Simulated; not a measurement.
# CH₃Br (triplet): correlated methods under varied settings at distance Br1–H2 along a hydrogen transfer = 1.609 Å

Aim: run CH₃Br (triplet) at one geometry under a spread of methods and options, and see what each costs and gives.

Computed with an electronic-structure code, Gaussian basis. Level: the settings change from run to run.

8 further runs of the same task are left out: 1 for a mislabelled method, 7 that didn't finish.

## 1. The system

The geometry derives from fragments relaxed apart (PBE0/def2-TZVP) and kept rigid, so it is no stationary point. A hydrogen atom is moved between rigid fragments. No spin-orbit coupling is included. The filled d shell of Br may be among the frozen orbitals whatever the setting's name suggests; the logs give the count.

5 atoms, charge 0, spin multiplicity 3.

Atoms are counted from 1 here; the program's logs count them from 0.

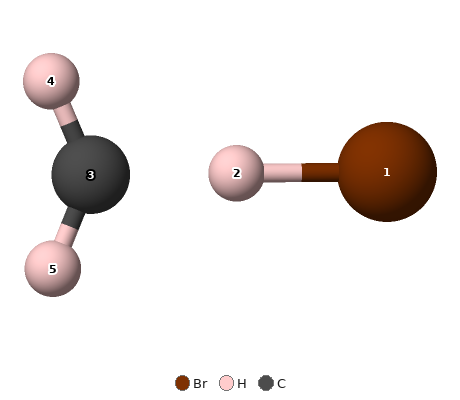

The geometry (bromine brown, hydrogen pink, carbon dark grey); atoms are numbered from 1 in the order of the file.

## 2. CCSDT on UHF/6-31G

The input, in.yaml:

```yaml
crystal:
  periodic: [false, false, false]
  atoms:
    - {symbol: Br, position_ang: [-0.494231, 0.000000, 0.000000]}
    - {symbol: H, position_ang: [1.114769, 0.000000, 0.000000]}
    - {symbol: C, position_ang: [2.675769, 0.000000, 0.000000]}
    - {symbol: H, position_ang: [3.090237, 0.000000, 0.996161]}
    - {symbol: H, position_ang: [3.090237, 0.000000, -0.996161]}
basis:
  gaussian: {orbitals: 6-31G}
magnetization: {spin_polarized: true, initial_magnetization: 2}
correlation: {method: ccsdt, electrons: outside_noble_gas}
scf: {lower_state_search: full}
```

On the command line:

```console
$ dft run in.yaml --threads 1 --pin off --events-out ev --progress --plain --max-ram 2393MiB
```

The program printed, cut to the lines that bear on the results:

```text
Functional definition: HF
  name "HF"
  cite "Fock, Z. Phys. 61, 126 (1930) doi:10.1007/BF01340294"
  parent pbe
[...]
774 factors; integrals over basis functions are off by at most 7.9e-8 eV
[...]
mean field -71063.39760911 eV, -2611.5316936339 hartree, gradient 3.2e-6 eV, S^2 2.063449; 7 other end points of the search recorded, 0 dependent functions left out
determinant -71063.39760911 eV, -2611.5316936339 hartree, with singles and doubles -71066.93759726 eV, -2611.6617857987 hartree
determinant -71060.77117944 eV, -2611.4351741237 hartree, with singles and doubles -71064.47296526 eV, -2611.5712122435 hartree
determinant -71060.76368951 eV, -2611.4348988739 hartree, with singles and doubles -71064.49638321 eV, -2611.5720728373 hartree
15 core orbitals not correlated: weight in the atoms' cores, before any rotation towards them, 1.000 or more for the frozen orbitals, at most 0.000 for the correlated occupied ones
reference -71063.39760911 eV, -2611.5316936339 hartree; 8, 6 occupied and 21, 23 virtual orbitals, 774 factors
second order -2.82665252 eV of doubles, -0.00000000 eV of singles
cycle   1  -3.29629272 eV  change   -4.7e-1 eV  update   5.9e-2
[...]
cycle  15  -3.63078463 eV  change   -3.6e-7 eV  update   5.9e-7
Total energy: -71067.02839374 eV, -2611.6651225080 hartree
```

Run time: 4 s. Hardware: 1 thread of AMD EPYC 9R45, shared host.

From the report: ⟨S²⟩ of the determinant 2.063 (pure triplet: 2.00); correlation -3.6308 eV; T1 0.014; largest double amplitude 0.07.

## 3. CISD/cc-pVDZ

Changes to in.yaml since step 2:

```diff
@@ -9,5 +9,5 @@
 basis:
-  gaussian: {orbitals: 6-31G}
-magnetization: {spin_polarized: true, initial_magnetization: 2}
-correlation: {method: ccsdt, electrons: outside_noble_gas}
-scf: {lower_state_search: full}
+  gaussian: {orbitals: cc-pVDZ, point_charges: [{charge: -1.00, position_ang: [6.297, -0.670, 0.993]}]}
+magnetization: {spin_polarized: false, initial_magnetization: 2}
+correlation: {active_space: {ras: {orbitals: [6, 2, 33], electrons: 14, max_holes: 2, max_particles: 2}, fixed_orbitals: true}}
+output: {forces: true}
```

Launched as before.

The program printed, cut to the lines that bear on the results:

```text
Functional definition: HF
  name "HF"
  cite "Fock, Z. Phys. 61, 126 (1930) doi:10.1007/BF01340294"
  parent pbe
[...]
578 factors; integrals over basis functions are off by at most 1.7e-3 eV
[...]
mean field -71073.10524259 eV, -2611.8884425843 hartree, gradient 1.9e-6 eV, S^2 2.000000; 2 other end points of the search recorded, 0 dependent functions left out
reference -71073.10524259 eV, -2611.8884425843 hartree; 23, 21 occupied and 33, 35 virtual orbitals, 578 factors
state -71079.92919866 eV, -2612.1392183442 hartree
[...]
Total energy: -71079.92919866 eV, -2612.1392183442 hartree
Atom 0 at    -0.494231     0.000000     0.000000 Å, force     1.050565     0.007092    -0.011749 eV/Å
Atom 1 at     1.114769     0.000000     0.000000 Å, force    -0.388093    -0.004129     0.001743 eV/Å
Atom 2 at     2.675769     0.000000     0.000000 Å, force    -1.050091     0.043414    -0.004563 eV/Å
Atom 3 at     3.090237     0.000000     0.996161 Å, force     0.362380    -0.065133     0.375526 eV/Å
Atom 4 at     3.090237     0.000000    -0.996161 Å, force     0.225769    -0.034137    -0.328650 eV/Å
Dipole moment:     0.840980    -0.013905     0.037027 e Å
```

Run time: 4.8 s. Hardware: 1 thread of AMD EPYC 9R45, shared host.

From the report: 339,667 determinants.

## 4. BCCD(T)/def2-SVP

The input, in.yaml:

```yaml
crystal:
  periodic: [false, false, false]
  atoms:
    - {symbol: Br, position_ang: [-0.494231, 0.000000, 0.000000]}
    - {symbol: H, position_ang: [1.114769, 0.000000, 0.000000]}
    - {symbol: C, position_ang: [2.675769, 0.000000, 0.000000]}
    - {symbol: H, position_ang: [3.090237, 0.000000, 0.996161]}
    - {symbol: H, position_ang: [3.090237, 0.000000, -0.996161]}
basis:
  gaussian: {orbitals: def2-SVP, point_charges: [{charge: -1.00, position_ang: [7.492, 0.909, -0.112]}]}
magnetization: {spin_polarized: false, initial_magnetization: 2}
hamiltonian: {xc: {name: PBE0}}
correlation: {method: bccd_t, electrons: outside_noble_gas}
accuracy: high
```

Launched as before.

The program printed, cut to the lines that bear on the results:

```text
Functional definition: PBE0
  name "PBE0"
  cite "Adamo & Barone, J. Chem. Phys. 110, 6158 (1999) doi:10.1063/1.478522"
  cite "Perdew, Burke & Ernzerhof, Phys. Rev. Lett. 77, 3865 (1996) doi:10.1103/PhysRevLett.77.3865"
  parent pbe
[...]
1143 factors; integrals over basis functions are off by at most 9.4e-9 eV
[...]
mean field -71109.59856088 eV, -2613.2295472954 hartree, gradient 4.7e-8 eV, S^2 2.000000; 0 other end points of the search recorded, 0 dependent functions left out
[...]
15 core orbitals not correlated: weight in the atoms' cores, before any rotation towards them, 1.000 or more for the frozen orbitals, at most 0.000 for the correlated occupied ones
reference -71063.95190367 eV, -2611.5520635831 hartree; 8, 6 occupied and 38, 40 virtual orbitals, 1143 factors
second order -6.69234059 eV of doubles, -0.29897366 eV of singles
cycle   1  -7.57153928 eV  change   -5.8e-1 eV  update   5.8e-2
[...]
cycle  24  -7.77980153 eV  change   2.4e-10 eV  update   1.1e-9
perturbative correction -0.16027525 eV, -0.0058900069 hartree
Total energy: -71071.89198045 eV, -2611.8438560230 hartree
```

It took 6 s on 1 thread of AMD EPYC 9R45, shared host; peak memory 0.36 GiB.

From the report: correlation -7.9401 eV; largest double amplitude 0.07.

## 5. CCSD(T) on UHF/cc-pVDZ

The input, in.yaml:

```yaml
crystal:
  periodic: [false, false, false]
  atoms:
    - {symbol: Br, position_ang: [-0.494231, 0.000000, 0.000000]}
    - {symbol: H, position_ang: [1.114769, 0.000000, 0.000000]}
    - {symbol: C, position_ang: [2.675769, 0.000000, 0.000000]}
    - {symbol: H, position_ang: [3.090237, 0.000000, 0.996161]}
    - {symbol: H, position_ang: [3.090237, 0.000000, -0.996161]}
basis:
  gaussian: {orbitals: cc-pVDZ}
magnetization: {spin_polarized: true, initial_magnetization: 2}
correlation: {method: ccsd_t, electrons: valence, diis_vectors: 2}
output: {forces: true}
```

The command is unchanged.

The program printed, cut to the lines that bear on the results:

```text
Functional definition: HF
  name "HF"
  cite "Fock, Z. Phys. 61, 126 (1930) doi:10.1007/BF01340294"
  parent pbe
[...]
578 factors; integrals over basis functions are off by at most 1.7e-3 eV
[...]
mean field -71072.98072916 eV, -2611.8838667999 hartree, gradient 1.7e-6 eV, S^2 2.058409; 2 other end points of the search recorded, 0 dependent functions left out
determinant -71072.98072916 eV, -2611.8838667999 hartree, with singles and doubles -71080.49145076 eV, -2612.1598807281 hartree
determinant -71070.40084321 eV, -2611.7890577400 hartree, with singles and doubles -71078.17265584 eV, -2612.0746665862 hartree
determinant -71070.39262492 eV, -2611.7887557236 hartree, with singles and doubles -71078.16651739 eV, -2612.0744410024 hartree
10 core orbitals not correlated: weight in the atoms' cores, before any rotation towards them, 1.000 or more for the frozen orbitals, at most 0.000 for the correlated occupied ones
reference -71072.98072916 eV, -2611.8838667999 hartree; 13, 11 occupied and 33, 35 virtual orbitals, 578 factors
second order -6.56255537 eV of doubles, -0.00000000 eV of singles
cycle   1  -7.51087800 eV  change   -1.6e-4 eV  update   9.0e-4
[...]
cycle  11  -7.51145726 eV  change    2.0e-6 eV  update   1.0e-6
perturbative correction -0.14998206 eV, -0.0055117389 hartree
[...]
Total energy: -71080.64216848 eV, -2612.1654195019 hartree
Atom 0 at    -0.494231     0.000000     0.000000 Å, force     0.934545     0.000000     0.000000 eV/Å
Atom 1 at     1.114769     0.000000     0.000000 Å, force    -0.046587    -0.000000    -0.000000 eV/Å
Atom 2 at     2.675769     0.000000     0.000000 Å, force    -1.499862     0.000000     0.000000 eV/Å
Atom 3 at     3.090237     0.000000     0.996161 Å, force     0.305952    -0.000000     0.520837 eV/Å
Atom 4 at     3.090237     0.000000    -0.996161 Å, force     0.305952    -0.000000    -0.520837 eV/Å
Dipole moment:     0.512917     0.000000     0.000000 e Å
```

Run time: 9.5 s. Hardware: 1 thread of AMD EPYC 9R45, shared host; peak memory 0.26 GiB.

From the report: ⟨S²⟩ of the determinant 2.058 (pure triplet: 2.00); correlation -7.6614 eV; T1 0.011; largest double amplitude 0.07.

## 6. All runs side by side

```csv
level,correlated,functions,energy (eV),time
CCSDT on UHF/6-31G,outside noble gas,44,-71067.0284,4 s
CISD/cc-pVDZ (beside a point charge),outside noble gas,56,-71079.9292,4.8 s
"BCCD(T)/def2-SVP (beside a point charge, on PBE0 orbitals)",outside noble gas,61,-71071.8920,6 s
CCSD(T) on UHF/cc-pVDZ,valence,56,-71080.6422,9.5 s
```

## 7. Outcome

```
quantity                          value
    runs                              4
quickest        CCSDT on UHF/6-31G, 4 s
 slowest  CCSD(T) on UHF/cc-pVDZ, 9.5 s
```

**Reading.** Total energies in different bases, with other cores or another treatment of relativity can't be set against each other. CCSD(T) on UHF/cc-pVDZ took 2 times as long as CCSDT on UHF/6-31G; the jobs differ in more than the method.
